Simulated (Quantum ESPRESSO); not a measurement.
# C: electron bands

Diamond (C), cubic, space group Fd3̄m (No. 227); a = 3.567 Å. The bands below were taken from a PBE calculation by Quantum ESPRESSO (a plane-wave cutoff of 1007 eV). Dots are the computed points. Zero is the top of the valence band.

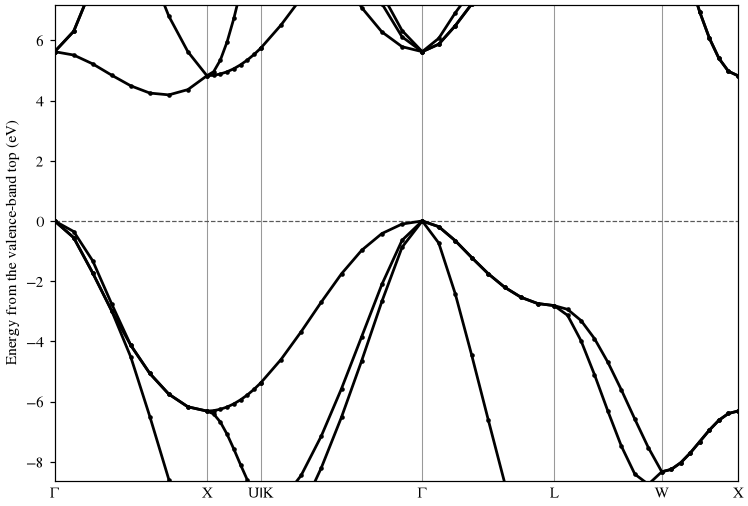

Along this path the valence-band top lies at Γ and the conduction-band bottom between X and Γ (about 25 % of the way from X). That makes an indirect gap of 4.19 eV. Vertical transitions start at 5.63 eV, at Γ. Gaps from PBE tend to fall short of measured ones, often by a third or more.

| point | highest filled (eV) | lowest empty (eV) | difference (eV) |
| --- | --- | --- | --- |
| Γ | 0.00 | 5.63 | 5.63 |
| X | −6.32 | 4.83 | 11.14 |
| U | −5.38 | 5.74 | 11.12 |
| K | −5.38 | 5.74 | 11.12 |
| L | −2.81 | 8.52 | 11.33 |
| W | −8.33 | 10.68 | 19.02 |

Some of these levels lie outside the frame of the plot.

Wall times in the study that this comes from, which may hold more runs than are used here (Quantum ESPRESSO's pw.x, PBE, C, 2 atoms, cutoff 74 Ry), all on 8 MPI ranks of Arm Neoverse V1, shared host:

| run | k-mesh | wall time |
| --- | --- | --- |
| SCF | 10×10×10 | 1.6 s |
| bands at fixed density | – | 1 s |

Each time is that of one step. Some steps read the files of earlier runs, which need not all be listed here.

[This study's Quantum ESPRESSO runs used version 7.5.]
